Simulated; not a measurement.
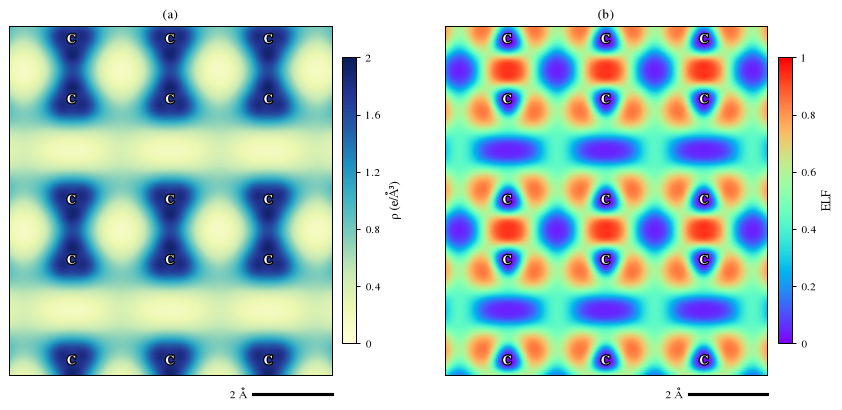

Figure. C. (a) valence pseudo-density; (b) electron localisation function on the (010) plane of the conventional cell.

Space group P6₃/mmc; computed pressure about 3 GPa in this cell.

All numbers below come from Kohn-Sham DFT of a periodic cell, PBE, built-in PAW.

```
C
1.0
     2.52210    0.00000    0.00000
    -1.26105    2.18420    0.00000
     0.00000    0.00000    4.11860
C
4
Cartesian
  1.2611 0.7281 3.8612
  0.0000 1.4561 1.8019
  1.2611 0.7281 2.3167
  0.0000 1.4561 0.2574
```

> Read the bonding off the picture.

The plane passes through C nuclei.
Atoms just off the plane (C, 0.7 Å away) can leave unmarked features too.
C–C (1.54 Å): ρ is about 1.6 e/Å³ halfway; the ELF peaks at about 0.95 between the atoms; a shared electron pair.
Between the atoms the lowest density in this plane is 0.14 e/Å³.

Time and hardware: the PBE single point behind this (4 atoms in its input) took 1.9 s on 2 threads of Intel Xeon at 2.5 GHz (Skylake/Cascade Lake), with a peak memory of 0.31 GiB. The host was shared with other jobs. The program was a development build.
